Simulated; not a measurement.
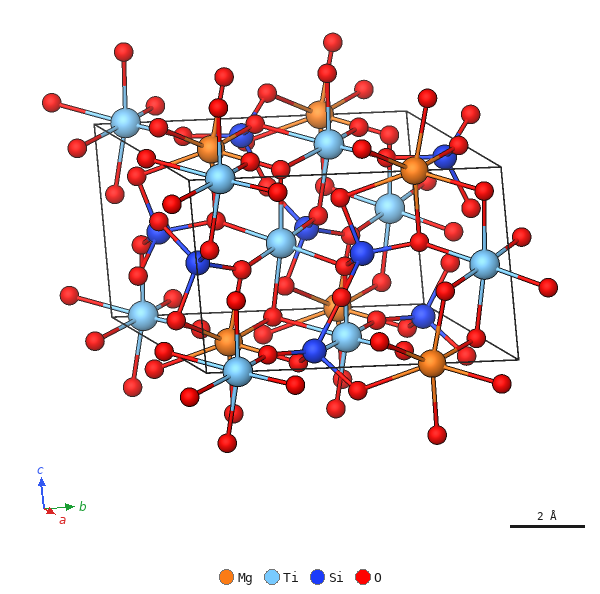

Fig. 1: The structure (ball-and-stick view of the cell 2 times as large as that of the calculation, set on its symmetry axes, seen slightly off an axis; bonded neighbours outside the cell are drawn too).

MgTi2Si4O12: single-point calculation (part 1 of 2)

System: MgTi2Si4O12 (C2, 19 atoms in the cell).
Method: DFT PBE+U, scalar-relativistic, plane waves, PAW, Ueff = 4 eV on Ti d, spin-polarised.

The structure derives from a Materials Project entry. Figures and captions count atoms from 1; the log counts them from 0 in places.

Input file
```yaml
crystal:
  lattice:
    - [4.974013644, -4.3921341947, 0.0]
    - [4.974013644, 4.3921341947, 0.0]
    - [-1.8602958132, 0.0, 5.0225757244]
  atoms:
    - { symbol: Mg, position: [0.277198, 0.722802, 0.0] }
    - { symbol: Ti, position: [0.899448, 0.100552, 0.0], spin: -0.67 }
    - { symbol: Ti, position: [0.081009, 0.918991, 0.5], spin: 0.72 }
    - { symbol: Si, position: [0.389104, 0.205937, 0.027861] }
    - { symbol: Si, position: [0.208367, 0.387226, 0.521257] }
    - { symbol: Si, position: [0.794063, 0.610896, 0.972139] }
    - { symbol: Si, position: [0.612774, 0.791633, 0.478743] }
    - { symbol: O, position: [0.214172, 0.02408, 0.916326] }
    - { symbol: O, position: [0.042005, 0.202822, 0.404463] }
    - { symbol: O, position: [0.62082, 0.101756, 0.038548] }
    - { symbol: O, position: [0.334094, 0.373063, 0.831369] }
    - { symbol: O, position: [0.129789, 0.633125, 0.59274] }
    - { symbol: O, position: [0.361947, 0.349944, 0.316815] }
    - { symbol: O, position: [0.626937, 0.665906, 0.168631] }
    - { symbol: O, position: [0.898244, 0.37918, 0.961452] }
    - { symbol: O, position: [0.650056, 0.638053, 0.683185] }
    - { symbol: O, position: [0.366875, 0.870211, 0.40726] }
    - { symbol: O, position: [0.97592, 0.785828, 0.083674] }
    - { symbol: O, position: [0.797178, 0.957995, 0.595537] }
magnetization:
  spin_polarized: true
basis:
  ecutwfc: 420
  fft_grid_basis: typed
kpoints:
  mp_grid: { grid: [4, 4, 6] }
hamiltonian:
  xc: pbe
  hubbard: { sites: [{ species: Ti, l: d, u_eff: 4.0 }] }
  pseudopotentials: { kind: paw }
scf:
  occupations: { method: gaussian, width: 0.05 }
  n_extra_bands: 21
output:
  forces: true
  stress: false
  eigenvalues: true
  bader: false
  write_density: false
  volumetric_format: npy
  populations: true
  band_densities:
    - { e_range: [-1.82, -1.21] }
    - { e_range: [1.21, 1.82] }
    - { e_range: [-1.41, -1.19] }
    - { e_range: [-2.31, -2.02] }
    - { e_range: [-11.37, -3.1] }
    - { e_range: [-22.42, -19.27] }
  dos:
    e_range: [-30, 8]
    de: 0.02
    method: { smearing: { sigma: 0.03, scheme: gaussian } }
    projected: { site_lists: { Mg: [Mg], O: [O], Si: [Si], Ti: [Ti] } }
checkpoint:
  read: start.run
  write: ck
  compress: false
  write_wavefunctions: false
  write_every: 100000
```

Hardware: 4 threads of Arm Neoverse N1, 98 GiB of memory available, shared host.

Launch command:
```bash
dft run input.yaml --threads 4 --pin off --max-ram 8192MiB --backend cpu --events-out ev --progress --plain --runs-dir out
```

Log
```
Warning: checkpoint.read: spin seed differs: saved cd2e39409d7c…, current 147c03b676ec…; the loaded state replaces the seed-built initial guess (but the starting_ns of a DFT+U solve that opens without the state's occupation matrices), so the run may converge into the producing seed's basin, or, where the symmetry group that follows from this deck's starting moments and starting_ns does not hold the saved magnetisation, lose that magnetisation at its first build. Where atoms have moved since the state was saved, this difference can also decide whether moments are moved with them. A self-consistent run of this deck without the state starts from its starting moments and, under a DFT+U term, its starting_ns
Mg: projections on atomic orbitals take those of the free atom [He] 2s2 2p6 3s2, of charge +0.00 (hamiltonian.pseudopotentials.projection_atoms); the dataset's partial waves leave at most 2.0e-8 of an orbital's norm unspanned inside its sphere
Ti: projections on atomic orbitals take those of the free atom [Ne] 3s2 3p6 3d2 4s2, of charge +0.00 (hamiltonian.pseudopotentials.projection_atoms); the dataset's partial waves leave at most 4.1e-7 of an orbital's norm unspanned inside its sphere
Si: projections on atomic orbitals take those of the free atom [Ne] 3s2 3p2, of charge +0.00 (hamiltonian.pseudopotentials.projection_atoms); the dataset's partial waves leave at most 6.1e-8 of an orbital's norm unspanned inside its sphere
O: projections on atomic orbitals take those of the free atom [He] 2s2 2p4, of charge +0.00 (hamiltonian.pseudopotentials.projection_atoms); the dataset's partial waves leave at most 1.9e-8 of an orbital's norm unspanned inside its sphere
scf.n_extra_bands = 21 over 61 filled bands (N_el = 122.0): the run solves 82 bands
Engine: dft, aarch64-unknown-linux-gnu
Pseudopotentials: kind: paw
Pseudopotential: Mg, paw, valence charge 10, recommended cutoff 420 eV (normal), Mg.paw
Pseudopotential: Ti, paw, valence charge 12, recommended cutoff 420 eV (normal), Ti.paw
Pseudopotential: Si, paw, valence charge 4, recommended cutoff 420 eV (normal), Si.paw
Pseudopotential: O, paw, valence charge 6, recommended cutoff 420 eV (normal), O.paw
Functional definition: PBE
  parameter kappa = 0.804
  parameter beta = 0.06672455060314922
  exchange = pbe_x(kappa = kappa, mu = beta*pi^2/3)
  correlation = pbe_c(beta = beta)
Crystal: 19 atoms, lattice volume = 219.452 Å³
Basis set: ecut = 420 eV, 4271 PW (Γ), exchange–correlation on 90×90×72 points (8 copies of the dense FFT grid, shifted against one another)
Bands: 82, of which v1, the nominal top of the filled ones, is band 61 counted from 1 (60 counted from 0)
Symmetry: 2 space group operations
Space group: C2 (ITA 5), of the structure as read, at distance tolerance 6.0e-5 Å
Magnetic group: BNS 5.13 (UNI 20), of the structure as read, at distance tolerance 6.0e-5 Å
k-points: 34 of 96 (time reversal used)
Non-local potential: Mg, projectors of the file, l = 0: 3, l = 1: 2, l = 2: 1
Non-local potential: Ti, projectors of the file, l = 0: 3, l = 1: 2, l = 2: 3, l = 3: 1
Non-local potential: Si, projectors of the file, l = 0: 2, l = 1: 2, l = 2: 2
Non-local potential: O, projectors of the file, l = 0: 2, l = 1: 2, l = 2: 1
PAW form: soft (Blöchl's): semilocal exchange-correlation on the pseudo side does not see the compensation charge
PAW one-centre angular grid: Mg, 110 points (default); XC on 64 Gauss nodes
PAW one-centre angular grid: Ti, 590 points (default); XC on 64 Gauss nodes
PAW one-centre angular grid: Si, 110 points (default); XC on 64 Gauss nodes
PAW one-centre angular grid: O, 110 points (default); XC on 64 Gauss nodes
Initial density: read from a saved state, or passed on in memory by an earlier SCF of this step, an earlier step, the calling program or the single point that the run made first
Starting moments: Σ|m| = 1.39 μB on 2 of 19 sites; this step starts from the density that it was given
Initial wavefunctions: pseudopotential atomic-orbital guess
Functional: x = pbe(κ = 0.804, μ = 0.2195149727645171), c = pbe(β = 0.06672455060314922)
iter 1 solved again at ethr=6.66e-7 eV; its pass at ethr=3.10e-3 eV (dr2=8.12e-4 eV) is discarded
SCF iter   1: F=—  HF=-16293.443070 eV  |F-HF|=—  |Δ(HF+E_count)|=         —  Δρ=1.78e-6 (↑1.68e-6 ↓1.78e-6)  dr2=1.56e-8  dr2_m=1.36e-10  M=0.000 μB ∫|m|=2.115 μB  β_m=0.30  ethr=6.66e-7  ⟨swp⟩=3.1  Hψ=38894  notcnv=0
eigensolver tolerance schedule: the retry pair's looser diagonalisation over-reported the residual by 52121.56 of it (diagonalisation noise at an unbounded share of the residual, at the tolerance the schedule requests for it); recorded, not acted on — ethr = c·dr2/N_el stays at c = 1.0e-1
preconditioner: auto → Resta (q_TF=auto, 2.474 Å⁻¹)  ε∞=4.0  [insulator: Δε(μ)=2.434 eV  Ē_g=14.219 eV  σ=0.050 eV  W_gap=1.00  n_scr=56 (ndim 8)  ℏωp=24.8 eV  f_vac=0.061  D(μ)=0.00/eV (n_scr^D=0)  ε∞_Penn≈4.0]
spin=Collinear: Resta preconditioning applied to the charge; magnetization (m = ρ↑ − ρ↓) channel mixes plain (no charge-response kernel on spin).
SCF iter   2: F=—  HF=-16293.443047 eV  |F-HF|=—  |Δ(HF+E_count)|=   2.26e-5  Δρ=8.40e-7 (↑7.99e-7 ↓8.40e-7)  dr2=4.44e-9  dr2_m=9.50e-11  M=0.000 μB ∫|m|=2.115 μB  β_m=0.26  ethr=1.28e-11  ⟨swp⟩=9.9  Hψ=27864  notcnv=0
SCF iter   3: F=-16293.443047 eV  HF=-16293.443047 eV  |F-HF|=1.02e-9  |Δ(HF+E_count)|=  6.26e-10  Δρ=5.73e-7 (↑4.99e-7 ↓5.73e-7)  dr2=1.72e-9  dr2_m=8.96e-11  M=0.000 μB ∫|m|=2.115 μB  ethr=3.64e-12  ⟨swp⟩=1.0  Hψ=11424  notcnv=0
SCF 1 converged in 3 iterations: F = -16293.443047 eV  dr2 = 1.72e-9
  greatest PAW one-centre occupation: 1.000 electrons in one spin orbital (limit 2), on the Mg atom at site 0 (counted from 0), in its partial waves of l = 0
Symmetry: 1 space group operations
k-points: 52 of 96 (time reversal used)
Initial wavefunctions: those read from a saved state, or passed on in memory by an earlier step or the calling program
iter 1 solved again at ethr=1.38e-12 eV; its pass at ethr=8.20e-7 eV (dr2=1.69e-9 eV) is discarded
SCF iter   1: F=—  HF=-16293.443047 eV  |F-HF|=—  |Δ(HF+E_count)|=         —  Δρ=5.69e-7 (↑4.93e-7 ↓5.69e-7)  dr2=1.68e-9  dr2_m=8.97e-11  M=0.000 μB ∫|m|=2.115 μB  ethr=1.38e-12  ⟨swp⟩=1.0  Hψ=33193  notcnv=0
preconditioner: auto → Resta (q_TF=auto, 2.474 Å⁻¹)  ε∞=4.0  [insulator: Δε(μ)=2.434 eV  Ē_g=14.220 eV  σ=0.050 eV  W_gap=1.00  n_scr=56 (ndim 8)  ℏωp=24.8 eV  f_vac=0.061  D(μ)=0.00/eV (n_scr^D=0)  ε∞_Penn≈4.0]
spin=Collinear: Resta preconditioning applied to the charge; magnetization (m = ρ↑ − ρ↓) channel mixes plain (no charge-response kernel on spin).
SCF iter   2: F=—  HF=-16293.443049 eV  |F-HF|=—  |Δ(HF+E_count)|=   1.41e-6  Δρ=3.03e-5 (↑2.52e-5 ↓3.03e-5)  dr2=6.86e-6  dr2_m=6.58e-8  M=0.000 μB ∫|m|=2.115 μB  ethr=8.20e-7  ⟨swp⟩=1.0  Hψ=23088  notcnv=0
SCF iter   3: F=-16293.443047 eV  HF=-16293.443047 eV  |F-HF|=1.53e-8  |Δ(HF+E_count)|=   1.67e-6  Δρ=2.25e-6 (↑2.25e-6 ↓2.02e-6)  dr2=2.72e-8  dr2_m=1.74e-9  M=0.000 μB ∫|m|=2.115 μB  ethr=8.20e-11  ⟨swp⟩=2.1  Hψ=23672  notcnv=0
an SCF along what the orbitals of the run's state read of its open shells (or to have them read: on a GPU, or by another smearing), with 1 of the crystal's symmetry operations given up (52 k-points in place of 34), reached no lower state that the run goes on to. This is no proof of a minimum
SCF converged after 3 iterations
Magnetization: 0.0000 μB (61.0000 up, 61.0000 down)
Absolute magnetization: 2.0988 μB (∫|ρ↑−ρ↓|, with the PAW one-centre terms)
Spin contamination: 1.0016 ħ² per cell (⟨S²⟩ above its minimum at these occupations)
Per-site moments (μB) at R_I (Å): [(0.0005049629355857871, 0.8678324553842974), (-0.6686413342864204, 0.7886496744722932), (0.7205535710994924, 0.8441857444359356), (0.0002582115373671532, 0.659611953233568), (-0.0004164536839014652, 0.6713661725035642), (0.0002582115373672003, 0.659611953233568), (-0.00041645368390152054, 0.6713661725035641), (0.0015610610029336601, 0.6866373105644319), (-0.0013335846744233595, 0.6757286949702226), (0.0010339763912965384, 0.659611953233568), (6.37519523254828e-5, 0.6875468677285334), (-0.003204766830948285, 0.6713661725035642), (-0.0007390544039775895, 0.6744502148026693), (6.375195232548302e-5, 0.6875468677285335), (0.0010339763912964612, 0.659611953233568), (-0.0007390544039778025, 0.6744502148026693), (-0.003204766830948224, 0.6713661725035641), (0.001561061002933671, 0.6866373105644323), (-0.0013335846744232738, 0.6757286949702225)]
Free energy (F): -16293.443047 eV
Harris-Foulkes:  -16293.443047 eV  (|F-HF|=1.02e-9)
Internal energy: -16293.443047 eV  (E = F + TS)
E sigma→0 (E₀):  -16293.443047 eV
Fermi energy:    8.451622 eV
--- Per-component energies (eV) ---
  E_band       = -966.748368
  E_kinetic    = 2930.818366
  E_local      = -9266.793251  (includes V_loc(G=0)·N_el)
  E_nonlocal   = 779.982842
  E_hartree    = 3507.304880
  E_xc         = -1339.691744
  E_vxc        = -1610.972886  (∫ρ·V_xc dr)
  E_hubbard    = 4.153542  (on-site DFT+U / exact-exchange correction)
  E_vhub       = -0.512453  (the Hubbard potential's part of the band-sum identity)
  E_paw        = -6342.017786  (= ΣΔE_a)
  E_vpaw       = -813.910218  (= ΣTr[D̂ρ^β])
  E_aug_tail   = 0.030652  (compensation charges beyond the density's cutoff)
  E_ewald      = -6567.230548
  E_smearing   = -0.000000  (= −TS)
  E_closure    = -0.000000  (closes the sum)
  Σ components = -16293.443047   (vs F -16293.443047, Δ=0.00e0)
```

Run time: the run behind this (19 atoms in its input) took 6.3 min (wall time) on 4 threads of Arm Neoverse N1. The machine was shared, and the program was a development build.
